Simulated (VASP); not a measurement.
# BiRu: structure and properties in VASP

Wanted: the relaxed cell of BiRu and its properties. The steps: rough relaxation of the start cell, full relaxation (PBE + D3), density, ELF and potential (PBE + D3), bands along the symmetry lines (PBE + D3), density of states (PBE + D3), bands along the symmetry lines (PBE + D3), changed input and total energy, forces and stress (PBE + D3), changed input. The cell is invented: it takes the structure of COD entry 1538201, LuPd (space group 221 there), with all of its atoms replaced by other elements, volume scaled by an estimate. It may not be a known or stable phase.

Program: VASP 6.6.1. Level of theory: PBE with D3; plane waves and PAW (Bi_d, Ru_pv); invented cell. Results are calculated unless marked as measured.

## 1. The starting structure

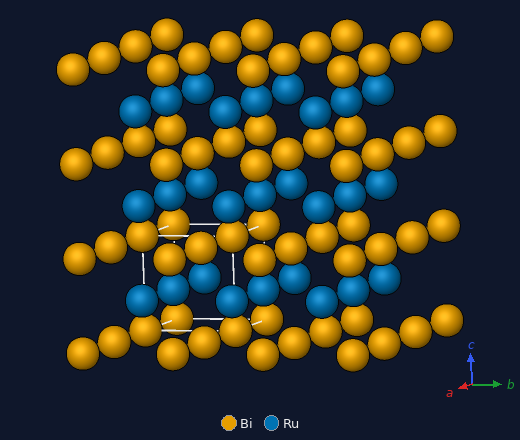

The cell as given, slightly off an axis (bismuth orange, ruthenium blue). 3×3×3 cells are drawn. Some periodic images of atoms are drawn too.

As a file:

```
Bi Ru
1.0
     3.44530    0.00000    0.00000
     0.00000    3.44530    0.00000
     0.00000    0.00000    3.44530
Bi Ru
1 1
Direct
  0.00000 0.00000 0.00000
  0.50000 0.50000 0.50000
```

## 2. Rough relaxation of the start cell

The start is only an estimate, so a cheap relaxation brings it near a minimum before any careful run. PBE, the usual starting point, adds the gradient of the density. A dispersion term adds the long-range attraction that semilocal functionals lack. D3 makes the C6 coefficients depend on coordination; zero damping switches the term off at short range.

Contents of INCAR:

```
SYSTEM = BiRu
PREC = Normal
ENCUT = 400
EDIFF = 1E-05
NELM = 60
ISMEAR = 0
SIGMA = 0.05
LREAL = .FALSE.
ALGO = Fast
GGA = PE
IVDW = 11
NBANDS = 20
LORBIT = 11
LWAVE = .FALSE.
LCHARG = .FALSE.
IBRION = 2
NSW = 40
ISIF = 3
EDIFFG = -0.04
```

Contents of POSCAR:

```
BiRu
1.0
    3.4452950000      0.0000000000      0.0000000000
    0.0000000000      3.4452950000      0.0000000000
    0.0000000000      0.0000000000      3.4452950000
Bi Ru
1 1
Direct
    0.0000000000      0.0000000000      0.0000000000
    0.5000000000      0.5000000000      0.5000000000
```

Contents of KPOINTS:

```
Automatic mesh
0
Gamma
5 5 5
0 0 0
```

Potentials, in the order of the species: Bi_d and Ru_pv (PBE family, release 64).

The run is started by

```console
> mpirun -np 1 vasp_std
```

Log:

```text
[banner, memory and clock lines left out]
running    1 mpi-ranks, on    1 nodes
 distrk:  each k-point on    1 cores,    1 groups
 distr:  one band on    1 cores,    1 groups

 POSCAR found type information on POSCAR BiRu
 POSCAR found :  2 types and       2 ions
 LDA part: xc-table for (Slater+PW92), standard interpolation
 POSCAR, INCAR and KPOINTS ok, starting setup
 FFT: planning ... GRIDC
 FFT: planning ... GRID_SOFT
 FFT: planning ... GRID
 WAVECAR not read
 entering main loop
       N       E                     dE             d eps       ncg     rms          rms(c)
DAV:   1     0.256654903620E+03    0.25665E+03   -0.13958E+04   416   0.149E+03
DAV:   2     0.192129031816E+01   -0.25473E+03   -0.24748E+03   412   0.437E+02
DAV:   3    -0.118465530766E+02   -0.13768E+02   -0.13576E+02   476   0.109E+02
DAV:   4    -0.121666877250E+02   -0.32013E+00   -0.31998E+00   484   0.167E+01
DAV:   5    -0.121774437787E+02   -0.10756E-01   -0.10755E-01   528   0.299E+00    0.534E+00
RMM:   6    -0.120740002419E+02    0.10344E+00   -0.57548E-01   400   0.608E+00    0.231E+00
RMM:   7    -0.120109108081E+02    0.63089E-01   -0.99579E-02   424   0.268E+00    0.176E+00
RMM:   8    -0.119985992511E+02    0.12312E-01   -0.37185E-02   403   0.165E+00    0.303E-01
RMM:   9    -0.119983266864E+02    0.27256E-03   -0.43049E-03   460   0.858E-01    0.977E-02
RMM:  10    -0.119983394757E+02   -0.12789E-04   -0.11618E-03   452   0.331E-01    0.450E-02
RMM:  11    -0.119983529336E+02   -0.13458E-04   -0.31238E-04   445   0.189E-01    0.161E-02
RMM:  12    -0.119983540579E+02   -0.11244E-05   -0.15459E-04   460   0.107E-01    0.491E-03
RMM:  13    -0.119983564232E+02   -0.23653E-05   -0.26077E-05   273   0.448E-02
   1 F= -.12805192E+02 E0= -.12798982E+02  d E =-.128052E+02
 curvature:   0.00 expect dE= 0.000E+00 dE for cont linesearch  0.000E+00
 trial: gam= 0.00000 g(F)=  0.000E+00 g(S)=  0.416E+00 ort = 0.000E+00 (trialstep = 0.100E+01)
 search vector abs. value=  0.416E+00
 bond charge predicted
       N       E                     dE             d eps       ncg     rms          rms(c)
DAV:   1    -0.275822960729E+02   -0.15584E+02   -0.28559E+02   464   0.206E+02    0.383E+01
RMM:   2    -0.136327616298E+02    0.13950E+02   -0.46803E+01   401   0.670E+01    0.106E+01
RMM:   3    -0.118863493954E+02    0.17464E+01   -0.42230E+00   449   0.253E+01    0.565E+00
RMM:   4    -0.117106494131E+02    0.17570E+00   -0.14563E+00   449   0.119E+01    0.279E+00
RMM:   5    -0.117420768662E+02   -0.31427E-01   -0.28706E-01   488   0.434E+00    0.117E+00
RMM:   6    -0.117487483137E+02   -0.66714E-02   -0.43302E-02   503   0.216E+00    0.281E-01
RMM:   7    -0.117500452271E+02   -0.12969E-02   -0.13227E-02   507   0.105E+00    0.126E-01
RMM:   8    -0.117500834794E+02   -0.38252E-04   -0.27208E-03   481   0.556E-01    0.229E-02
RMM:   9    -0.117501749855E+02   -0.91506E-04   -0.99646E-04   458   0.249E-01    0.126E-02
RMM:  10    -0.117501838555E+02   -0.88700E-05   -0.10856E-04   362   0.883E-02    0.840E-03
RMM:  11    -0.117501850231E+02   -0.11676E-05   -0.26526E-05   272   0.493E-02
   2 F= -.12745449E+02 E0= -.12740796E+02  d E =0.597428E-01
 trial-energy change:    0.059743  1 .order    0.120493   -0.415624    0.656610
 step:   0.4724(harm=  0.3876)  dis= 0.00000  next Energy=   -12.909755 (dE=-0.105E+00)
 bond charge predicted
       N       E                     dE             d eps       ncg     rms          rms(c)
DAV:   1    -0.168074280711E+02   -0.50572E+01   -0.95010E+01   464   0.147E+02    0.156E+01
RMM:   2    -0.136549330030E+02    0.31525E+01   -0.16172E+01   403   0.361E+01    0.783E+00
RMM:   3    -0.121029200775E+02    0.15520E+01   -0.22833E+00   429   0.165E+01    0.374E+00
RMM:   4    -0.120121664095E+02    0.90754E-01   -0.52079E-01   446   0.782E+00    0.151E+00
RMM:   5    -0.120207708981E+02   -0.86045E-02   -0.12281E-01   489   0.336E+00    0.577E-01
RMM:   6    -0.120227695441E+02   -0.19986E-02   -0.22953E-02   479   0.159E+00    0.166E-01
RMM:   7    -0.120233819566E+02   -0.61241E-03   -0.66527E-03   472   0.874E-01    0.122E-01
RMM:   8    -0.120233602300E+02    0.21727E-04   -0.17272E-03   472   0.456E-01    0.241E-02
RMM:   9    -0.120234028437E+02   -0.42614E-04   -0.47360E-04   472   0.202E-01    0.104E-02
RMM:  10    -0.120234101858E+02   -0.73420E-05   -0.66311E-05   333   0.100E-01
   3 F= -.12912521E+02 E0= -.12906344E+02  d E =-.107329E+00
 curvature:  -0.19 expect dE=-0.197E-04 dE for cont linesearch -0.197E-04
 trial: gam=-0.01554 g(F)=  0.785E-65 g(S)=  0.104E-03 ort = 0.656E-02 (trialstep = 0.894E+00)
 search vector abs. value=  0.259E-07
 reached required accuracy - stopping structural energy minimisation
```

Run time: 16 s. Hardware: 1 MPI rank of AMD EPYC 7R43, shared host; peak memory 0.1 GiB.

The logs omit lines about the potential files and the build; timing stands in the text.

Parts of OUTCAR (step 2):

```text
ion  position               nearest neighbor table
   1  0.000  0.000  0.000-   2 2.98   2 2.98   2 2.98   2 2.98   2 2.98   2 2.98   2 2.98   2 2.98

  LATTYP: Found a simple cubic cell.
 ALAT       =     3.4452950000

 Subroutine GETGRP returns: Found 48 space group operations
 (whereof 48 operations were pure point group operations)

The static configuration has the point symmetry O_h .

 Found     10 irreducible k-points:

   k-points           NKPTS =     10   k-points in BZ     NKDIM =     10   number of bands    NBANDS=     20

   dimension x,y,z NGX =    18 NGY =   18 NGZ =   18
   dimension x,y,z NGXF=    36 NGYF=   36 NGZF=   36

   ENCUT  =  400.0 eV  29.40 Ry    5.42 a.u.   5.62  5.62  5.62*2*pi/ulx,y,z

   NELECT =      29.0000    total number of electrons

 k-points in reciprocal lattice and weights: Automatic mesh
   0.00000000  0.00000000  0.00000000       0.008
   0.20000000  0.00000000  0.00000000       0.048
   0.40000000  0.00000000  0.00000000       0.048
   0.20000000  0.20000000  0.00000000       0.096
   0.40000000  0.20000000  0.00000000       0.192
   0.40000000  0.40000000  0.00000000       0.096
   0.20000000  0.20000000  0.20000000       0.064
   0.40000000  0.20000000  0.20000000       0.192
   0.40000000  0.40000000  0.20000000       0.192
   0.40000000  0.40000000  0.40000000       0.064

 Edisp (eV)   -0.99526

 average (electrostatic) potential at core
       1 -99.4408       2 -67.4542

 E-fermi :  11.8736

 k-point     1 :       0.0000    0.0000    0.0000
  band No.  band energies     occupation
    ...
     10       8.7542      2.00000
     11       8.7542      2.00000
     12      11.0206      2.00000
     13      11.0206      2.00000
     14      11.0206      2.00000
     15      12.9189      0.00000
     16      12.9189      0.00000
     17      12.9189      0.00000
     18      16.1775      0.00000
     19      21.2887      0.00000
    ...

 k-point     2 :       0.2000    0.0000    0.0000
  band No.  band energies     occupation
    ...
     11       8.8115      2.00000
     12      10.0465      2.00000
     13      10.0465      2.00000
     14      10.9943      2.00000
     15      11.2400      2.00000
     16      14.5588      0.00000
     17      14.5588      0.00000
     18      17.9784      0.00000
     19      20.4944      0.00000
     20      23.3860      0.00000

 k-point     3 :       0.4000    0.0000    0.0000
  band No.  band energies     occupation
    ...
     11       8.9091      2.00000
     12       9.2237      2.00000
     13       9.2237      2.00000
     14      10.9518      2.00000
     15      11.8027      1.95518
     16      17.2560      0.00000
     17      17.2559      0.00000
     18      18.5486      0.00000
     19      19.4853      0.00000
     20      21.6634      0.00000

 Edisp (eV)   -0.88911

  Total      -0.03783    -0.03783    -0.03783    -0.00000    -0.00000     0.00000
  in kB      -1.61051    -1.61051    -1.61051    -0.00000    -0.00000     0.00000
  external pressure =       -1.61 kB  Pullay stress =        0.00 kB

  energy-cutoff  :      400.00
  volume of cell :       37.64
      direct lattice vectors                 reciprocal lattice vectors
     3.351218469  0.000000000  0.000000000     0.298398928 -0.000000000  0.000000000
     0.000000000  3.351218469  0.000000000    -0.000000000  0.298398928 -0.000000000
    -0.000000000  0.000000000  3.351218469    -0.000000000 -0.000000000  0.298398928

 POSITION                                       TOTAL-FORCE (eV/Angst)
 -----------------------------------------------------------------------------------
      0.00000      0.00000      0.00000        -0.000000     -0.000000      0.000000
      1.67561      1.67561      1.67561         0.000000      0.000000      0.000000
 -----------------------------------------------------------------------------------
    total drift:                                0.000000     -0.000000     -0.000000

  FREE ENERGIE OF THE ION-ELECTRON SYSTEM (eV)
  ---------------------------------------------------
  free  energy   TOTEN  =       -12.9125213457 eV

  energy  without entropy=      -12.9001674426  energy(sigma->0) =      -12.90634439

 reached required accuracy - stopping structural energy minimisation

 total charge
# of ion       s       p       d       tot
------------------------------------------
    1        1.467   1.418  10.010  12.895
    2        0.248   6.143   6.210  12.601
--------------------------------------------------
tot          1.716   7.561  16.219  25.496

[... 3 further parts left out ...]
```

CONTCAR:

```
BiRu
   1.00000000000000
     3.3512184690736517    0.0000000000000000    0.0000000000000000
     0.0000000000000000    3.3512184690736517    0.0000000000000000
    -0.0000000000000000    0.0000000000000000    3.3512184690736517
  Bi              Ru
     1     1
Direct
     0.0000000000000000    0.0000000000000000    0.0000000000000000
     0.5000000000000000    0.5000000000000000    0.5000000000000000
```

This run has no spin polarisation. Its electron count is odd, so without a moment it is a metal by construction. The k-mesh is coarse for a metal. This relaxation is a rough one on cheap settings, only to bring the start near its minimum. Dispersion corrections of this kind ignore metallic screening and tend to overbind metals. The run keeps the 48 symmetry operations of its start, so it cannot find a distortion of lower symmetry.

Step by step:

```csv
step,energy less that of the first step (eV),largest force (eV/Å),pressure (GPa),volume (Å³)
1,0.0000,0.0000,-9.39,40.90
2,0.0597,0.0000,17.73,34.21
3,-0.1073,0.0000,-0.16,37.64
```

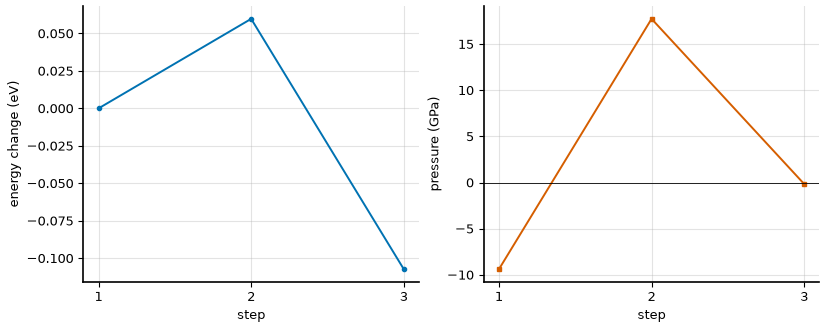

Energy and pressure along the relaxation.

```csv
"conventional cell, symmetrised",before,after,change
a (Å),3.445,3.351,-2.7 %
b (Å),3.445,3.351,-2.7 %
c (Å),3.445,3.351,-2.7 %
volume (Å³/atom),20.45,18.82,-8.0 %
```

Final coordinates:

```xyz
2
Lattice="3.3512 0.0000 0.0000 0.0000 3.3512 0.0000 0.0000 0.0000 3.3512" Properties=species:S:1:pos:R:3 pbc="T T T"
Bi    0.0000    0.0000    0.0000
Ru    1.6756    1.6756    1.6756
```

This step gave:

| Property | Result |
| --- | --- |
| electrons | 29 |
| bands | 20 |
| irreducible k-points | 10 |
| symmetry operations | 48 |
| free energy (TOTEN) | -12.91 eV |
| energy at zero smearing | -12.91 eV |
| Fermi energy | 11.87 eV |
| pressure | -0.1611 GPa |
| metallic | yes |
| SCF cycles over all ionic steps | 34 |

It ends with forces that vanish by symmetry and a pressure of -0.16 GPa.

(Part 1 of 4 ends here.)

[Lines on the potential files, build, host, timing and source positions are cut from VASP's logs without a mark.]

[Logs are printed without paths, hosts, clocks, repeated set-up lines and the standing remarks that a program may print on its own settings, such as how far it seeks lower states.]

[Hosts, paths, dates, database ids (printed as entryN), source tags and the programs' standing remarks are cut or masked in the printed files.]

[A measured line is paired with the nearest computed mode of its activity, which favours agreement.]

[In band tables of VASP the shares of atoms and orbitals are scaled to a sum of 1 inside the atoms' spheres.]
